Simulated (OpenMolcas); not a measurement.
**Fe⁴⁺: multiconfigurational calculation**

Fe⁴⁺, among 4 point charges of −1.5 e at 1.82 Å, tetrahedron (Td), whose field is part of the energies. Computed at this level: state-averaged SS-CASPT2, IPEA shift 0.25, imaginary shift 0.1 hartree, closed shells 3s 3p correlated, active space 4 electrons in the shell 3d, basis ANO-RCC-VDZP, DKH2 scalar Hamiltonian, spin-orbit coupling by RASSI with atomic mean-field integrals (OpenMolcas).

## The program's output (extracts)
```
--- CASPT2 ---
Orbital specifications:
      -----------------------

      Symmetry species                           1
                                                 a
      Frozen orbitals                            5
      Inactive orbitals                          4
      Active orbitals                            5
      Secondary orbitals                        20
      Deleted orbitals                           0
      Number of basis functions                 34
Type of calculation                        SS-CASPT2
      Fock operator                              state-specific
      IPEA shift                                 0.25
      Real shift                                 0.00
      Imaginary shift                            0.10
      The input orbitals will be transformed to quasi-canonical
Reference energy:       -1274.4800937189
      E2 (Non-variational):      -0.2303816438
      Shift correction:          -0.0000482994
      E2 (Variational):          -0.2304299433
      Total energy:           -1274.7105236622
      Residual norm:              0.0000003105
      Reference weight:           0.96910
      Contributions to the CASPT2 correlation energy
      Active & Virtual Only:         -0.0250070116
      One Inactive Excited:          -0.1145018041
      Two Inactive Excited:          -0.0908728282
Reference energy:       -1274.4800937189
      E2 (Non-variational):      -0.2301702582
      Shift correction:          -0.0000481486
      E2 (Variational):          -0.2302184068
      Total energy:           -1274.7103121258
      Residual norm:              0.0000003038
      Reference weight:           0.96916
      Contributions to the CASPT2 correlation energy
      Active & Virtual Only:         -0.0249705702
      One Inactive Excited:          -0.1143235416
      Two Inactive Excited:          -0.0908761464
::    CASPT2 Root  1     Total energy:  -1274.71052366
::    CASPT2 Root  2     Total energy:  -1274.71031213
::    CASPT2 Root  3     Total energy:  -1274.71062816
::    CASPT2 Root  4     Total energy:  -1274.70474070
::    CASPT2 Root  5     Total energy:  -1274.70466976
--- CASPT2 ---
Orbital specifications:
      -----------------------

      Symmetry species                           1
                                                 a
      Frozen orbitals                            5
      Inactive orbitals                          4
      Active orbitals                            5
      Secondary orbitals                        20
      Deleted orbitals                           0
      Number of basis functions                 34
Type of calculation                        SS-CASPT2
      Fock operator                              state-specific
      IPEA shift                                 0.25
      Real shift                                 0.00
      Imaginary shift                            0.10
      The input orbitals will be transformed to quasi-canonical
Reference energy:       -1274.3601356474
      E2 (Non-variational):      -0.2312887675
      Shift correction:          -0.0000513316
      E2 (Variational):          -0.2313400992
      Total energy:           -1274.5914757465
      Residual norm:              0.0000001603
      Reference weight:           0.96873
      Contributions to the CASPT2 correlation energy
      Active & Virtual Only:         -0.0235690117
      One Inactive Excited:          -0.1218000490
      Two Inactive Excited:          -0.0859197069
Reference energy:       -1274.3601356474
      E2 (Non-variational):      -0.2315346807
      Shift correction:          -0.0000513111
      E2 (Variational):          -0.2315859918
      Total energy:           -1274.5917216392
      Residual norm:              0.0000001562
      Reference weight:           0.96867
      Contributions to the CASPT2 correlation energy
      Active & Virtual Only:         -0.0236195744
      One Inactive Excited:          -0.1219314290
      Two Inactive Excited:          -0.0859836772
::    CASPT2 Root  1     Total energy:  -1274.59147575
::    CASPT2 Root  2     Total energy:  -1274.59172164
::    CASPT2 Root  3     Total energy:  -1274.59172201
::    CASPT2 Root  4     Total energy:  -1274.58980550
::    CASPT2 Root  5     Total energy:  -1274.58964187
::    CASPT2 Root  6     Total energy:  -1274.58987116
::    CASPT2 Root  7     Total energy:  -1274.58817832
::    CASPT2 Root  8     Total energy:  -1274.58810379
::    CASPT2 Root  9     Total energy:  -1274.58815834
::    CASPT2 Root 10     Total energy:  -1274.58649489
::    CASPT2 Root 11     Total energy:  -1274.58682858
::    CASPT2 Root 12     Total energy:  -1274.58874058
::    CASPT2 Root 13     Total energy:  -1274.58871084
::    CASPT2 Root 14     Total energy:  -1274.58868798
::    CASPT2 Root 15     Total energy:  -1274.58103476
::    CASPT2 Root 16     Total energy:  -1274.58107171
::    CASPT2 Root 17     Total energy:  -1274.58092157
::    CASPT2 Root 18     Total energy:  -1274.57986813
::    CASPT2 Root 19     Total energy:  -1274.57916592
::    CASPT2 Root 20     Total energy:  -1274.57931671
::    CASPT2 Root 21     Total energy:  -1274.57896092
::    CASPT2 Root 22     Total energy:  -1274.56888065
::    CASPT2 Root 23     Total energy:  -1274.56889463
::    CASPT2 Root 24     Total energy:  -1274.56888024
::    CASPT2 Root 25     Total energy:  -1274.56497891
::    CASPT2 Root 26     Total energy:  -1274.56525316
::    CASPT2 Root 27     Total energy:  -1274.56286621
::    CASPT2 Root 28     Total energy:  -1274.56316117
::    CASPT2 Root 29     Total energy:  -1274.56289162
::    CASPT2 Root 30     Total energy:  -1274.56240779
--- CASPT2 ---
Orbital specifications:
      -----------------------

      Symmetry species                           1
                                                 a
      Frozen orbitals                            5
      Inactive orbitals                          4
      Active orbitals                            5
      Secondary orbitals                        20
      Deleted orbitals                           0
      Number of basis functions                 34
Type of calculation                        SS-CASPT2
      Fock operator                              state-specific
      IPEA shift                                 0.25
      Real shift                                 0.00
      Imaginary shift                            0.10
      The input orbitals will be transformed to quasi-canonical
Reference energy:       -1274.3030087589
      E2 (Non-variational):      -0.2297510454
      Shift correction:          -0.0000470416
      E2 (Variational):          -0.2297980869
      Total energy:           -1274.5328068458
      Residual norm:              0.0000000653
      Reference weight:           0.96974
      Contributions to the CASPT2 correlation energy
      Active & Virtual Only:         -0.0223229395
      One Inactive Excited:          -0.1233373942
      Two Inactive Excited:          -0.0840907117
Reference energy:       -1274.3006956776
      E2 (Non-variational):      -0.2320953077
      Shift correction:          -0.0000497393
      E2 (Variational):          -0.2321450470
      Total energy:           -1274.5328407246
      Residual norm:              0.0000000937
      Reference weight:           0.96888
      Contributions to the CASPT2 correlation energy
      Active & Virtual Only:         -0.0223573458
      One Inactive Excited:          -0.1265780906
      Two Inactive Excited:          -0.0831598713
::    CASPT2 Root  1     Total energy:  -1274.53280685
::    CASPT2 Root  2     Total energy:  -1274.53284072
::    CASPT2 Root  3     Total energy:  -1274.53253981
::    CASPT2 Root  4     Total energy:  -1274.53301756
::    CASPT2 Root  5     Total energy:  -1274.53037861
::    CASPT2 Root  6     Total energy:  -1274.53045795
::    CASPT2 Root  7     Total energy:  -1274.53044865
::    CASPT2 Root  8     Total energy:  -1274.52747745
::    CASPT2 Root  9     Total energy:  -1274.52757145
::    CASPT2 Root 10     Total energy:  -1274.52783996
::    CASPT2 Root 11     Total energy:  -1274.52540661
::    CASPT2 Root 12     Total energy:  -1274.52542553
::    CASPT2 Root 13     Total energy:  -1274.52540634
::    CASPT2 Root 14     Total energy:  -1274.53590578
::    CASPT2 Root 15     Total energy:  -1274.53576280
::    CASPT2 Root 16     Total energy:  -1274.53601377
::    CASPT2 Root 17     Total energy:  -1274.53556595
::    CASPT2 Root 18     Total energy:  -1274.53327855
::    CASPT2 Root 19     Total energy:  -1274.53366006
::    CASPT2 Root 20     Total energy:  -1274.52809948
::    CASPT2 Root 21     Total energy:  -1274.52806436
::    CASPT2 Root 22     Total energy:  -1274.52813251
::    CASPT2 Root 23     Total energy:  -1274.52149259
::    CASPT2 Root 24     Total energy:  -1274.48860927
::    CASPT2 Root 25     Total energy:  -1274.48866616
::    CASPT2 Root 26     Total energy:  -1274.48855504
::    CASPT2 Root 27     Total energy:  -1274.48178163
::    CASPT2 Root 28     Total energy:  -1274.48193701
::    CASPT2 Root 29     Total energy:  -1274.45727893
::    CASPT2 Root 30     Total energy:  -1274.45517304
```

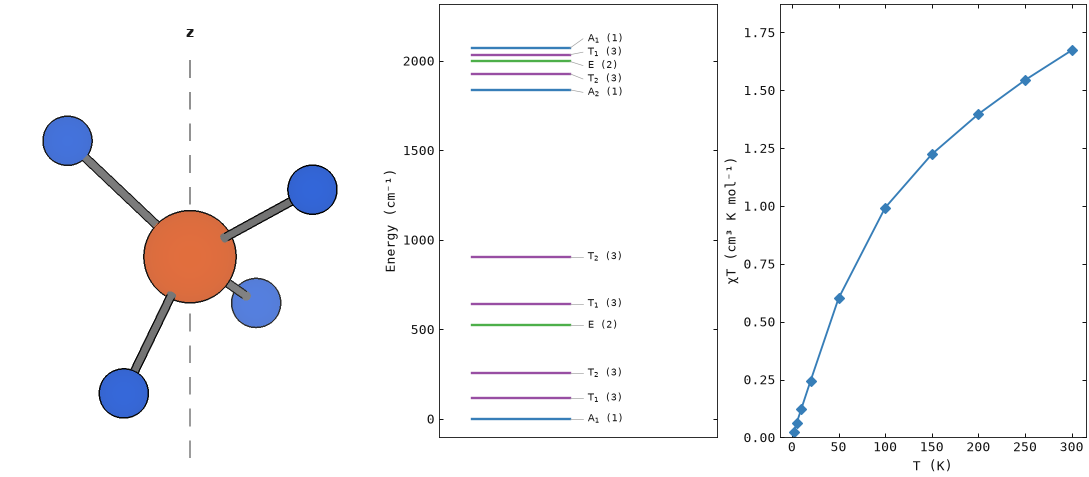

*Fe⁴⁺ (3d⁴) among 4 point charges of −1.5 e at 1.82 Å, arranged as: tetrahedron (Td), with its levels and susceptibility. Labels give the representation in O, Td, D4 or D3 as the site allows (double group for half-integer spin) where it could be assigned and, in brackets, the degeneracy; spin-free states, where drawn, share the zero of the spin-orbit levels. Powder susceptibility by Van Vleck's formula.*

The ground level is A₁, non-degenerate, 100 % from states of spin multiplicity 5. The next level lies at 116 cm⁻¹ (T₁). χT is 0.0244 cm³ K mol⁻¹ at 2 K and 1.67 at 300 K, an effective moment of 3.66 μB.

## Input file
```
&GATEWAY
Coord
1

Fe 0.0 0.0 0.0
Basis=ANO-RCC-VDZP
Group=NoSym
NoMove
AngMom=0.0 0.0 0.0
AMFI
XField
4 Angstrom 0
1.050777 1.050777 1.050777 -1.500000
1.050777 -1.050777 -1.050777 -1.500000
-1.050777 1.050777 -1.050777 -1.500000
-1.050777 -1.050777 1.050777 -1.500000
&SEWARD
&RASSCF
FileOrb=start.orb
Symmetry=1
Spin=5
nActEl=4 0 0
Inactive=9
Ras2=5
CIRoot=5 5 1
SDav=5
CIMx=300
Iter=120 100
PrWF=0.3
OrbListing=Nothing
MaxOrb=0
>>> COPY $Project.JobIph JOB001
&RASSCF
FileOrb=start.orb
Symmetry=1
Spin=3
nActEl=4 0 0
Inactive=9
Ras2=5
CIRoot=45 45 1
SDav=45
CIMx=300
Iter=120 100
PrWF=0.3
OrbListing=Nothing
MaxOrb=0
>>> COPY $Project.JobIph JOB002
&RASSCF
FileOrb=start.orb
Symmetry=1
Spin=1
nActEl=4 0 0
Inactive=9
Ras2=5
CIRoot=50 50 1
SDav=50
CIMx=300
Iter=120 100
PrWF=0.3
OrbListing=Nothing
MaxOrb=0
>>> COPY $Project.JobIph JOB003
&RASSI
NrOfJobIphs=3 5 45 50
1 2 3 4 5
1 2 3 4 5 6 7 8 9 10 11 12 13 14 15 16 17 18 19 20 21 22 23 24 25 26 27
28 29 30 31 32 33 34 35 36 37 38 39 40 41 42 43 44 45
1 2 3 4 5 6 7 8 9 10 11 12 13 14 15 16 17 18 19 20 21 22 23 24 25 26 27
28 29 30 31 32 33 34 35 36 37 38 39 40 41 42 43 44 45 46 47 48 49 50
IphNames
JOB001
JOB002
JOB003
EJob
SpinOrbit
DIPRint=1.0
SOCoupling=1000.0
Subsets=2
Property=9
'ANGMOM' 1 'ANGMOM' 2 'ANGMOM' 3 'MLTPL  1' 1 'MLTPL  1' 2 'MLTPL  1' 3
'AMFI' 1 'AMFI' 2 'AMFI' 3
SOProperty=3
'ANGMOM' 1 'ANGMOM' 2 'ANGMOM' 3
>>> COPY JOB001 $Project.JobIph
&CASPT2
Multistate=5 1 2 3 4 5
NoMult
Frozen=5
IPEA=0.25
Imaginary=0.1
MaxIter=60
WThr=0.0 0.3 0.05
PrWF=0.5
NoMix
>>> COPY JOB002 $Project.JobIph
&CASPT2
Multistate=45 1 2 3 4 5 6 7 8 9 10 11 12 13 14 15 16 17 18 19 20 21 22
23 24 25 26 27 28 29 30 31 32 33 34 35 36 37 38 39 40 41 42 43 44 45
NoMult
Frozen=5
IPEA=0.25
Imaginary=0.1
MaxIter=60
WThr=0.0 0.3 0.05
PrWF=0.5
NoMix
>>> COPY JOB003 $Project.JobIph
&CASPT2
Multistate=50 1 2 3 4 5 6 7 8 9 10 11 12 13 14 15 16 17 18 19 20 21 22
23 24 25 26 27 28 29 30 31 32 33 34 35 36 37 38 39 40 41 42 43 44 45 46
47 48 49 50
NoMult
Frozen=5
IPEA=0.25
Imaginary=0.1
MaxIter=60
WThr=0.0 0.3 0.05
PrWF=0.5
NoMix
```

The file start.orb holds starting orbitals from an earlier step. A driver script formed the levels outside the program, from RASSI's spin-orbit matrix and the CASPT2 energies (for multi-state variants, the effective Hamiltonian), averaged over the components of each term or state. The log and the time are those of the CASPT2 step.

## Results in brief

- outcome: converged
- energy of the lowest spin-free term: −1274.71049 hartree
- energy of the lowest spin-orbit level: −1274.71319 hartree
- CASPT2 correlation energy: −0.2304 hartree
- largest spread among components of a term: 186.7 cm⁻¹
- lowest reference weight: 0.957
- hardware: 1 CPU thread, shared host
- wall time: 11 s

## Notes

The components of ³T1, which symmetry makes degenerate, are split by 187 cm⁻¹ in CASPT2, and those of 17 more by over 50 cm⁻¹. This is an artefact; the levels of such states rest on averages and are uncertain by about as much. Caveats: point charges lack covalency, field too small at true ligand charges.
